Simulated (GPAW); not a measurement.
# Band structure of BN

BN (space group R3m, No. 160), a = 2.502 Å and c = 10.119 Å. The bands below were taken from an LDA calculation by GPAW (a plane-wave cutoff of 600 eV). Dots are the computed points. Zero is the top of the valence band.

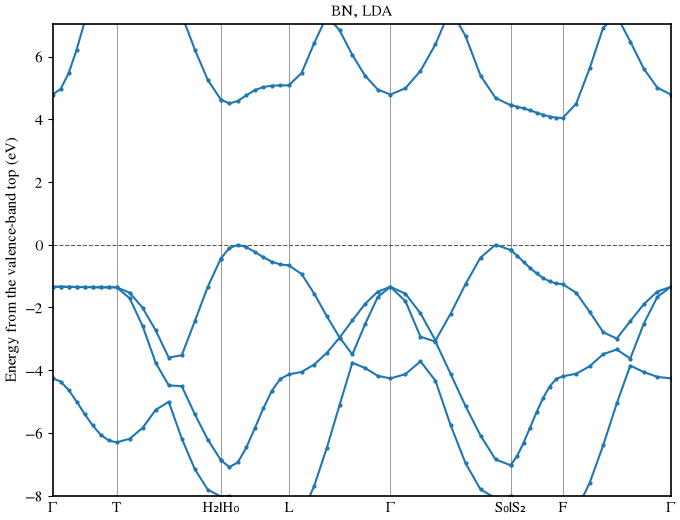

Along this path the valence-band top lies between S₀ and Γ (about 13 % of the way from S₀) and the conduction-band bottom at F. The gap between them is 4.04 eV and indirect; the smallest vertical gap is 4.59 eV, between H₀ and L (about 25 % of the way from H₀). Another maximum, between H₀ and L (about 25 % of the way from H₀), lies only 4 meV lower. LDA as a rule gives too small a gap, so the measured one is probably larger.

```
point  highest filled (eV)  lowest empty (eV)  difference (eV)
    Γ                −1.34               4.79             6.13
    T                −1.36               9.78            11.14
   H₂                −0.44               4.63             5.07
   H₀                −0.44               4.63             5.07
    L                −0.66               5.08             5.74
   S₀                −0.17               4.45             4.62
   S₂                −0.17               4.45             4.62
    F                −1.26               4.04             5.30
```

Some of these levels lie outside the frame of the plot.

Measured cost of this study's runs, whether or not they are used above (GPAW, LDA, BN, 2 atoms, cutoff 600 eV), all on 8 MPI ranks of AMD EPYC 7B13 (Zen 3), shared host:

| run | k-mesh | wall time |
| --- | --- | --- |
| SCF | 10×10×10 | 6.3 s |
| bands | – | 4.7 s |

Each time is that of one step. Some steps read the files of earlier runs, which need not all be listed here.
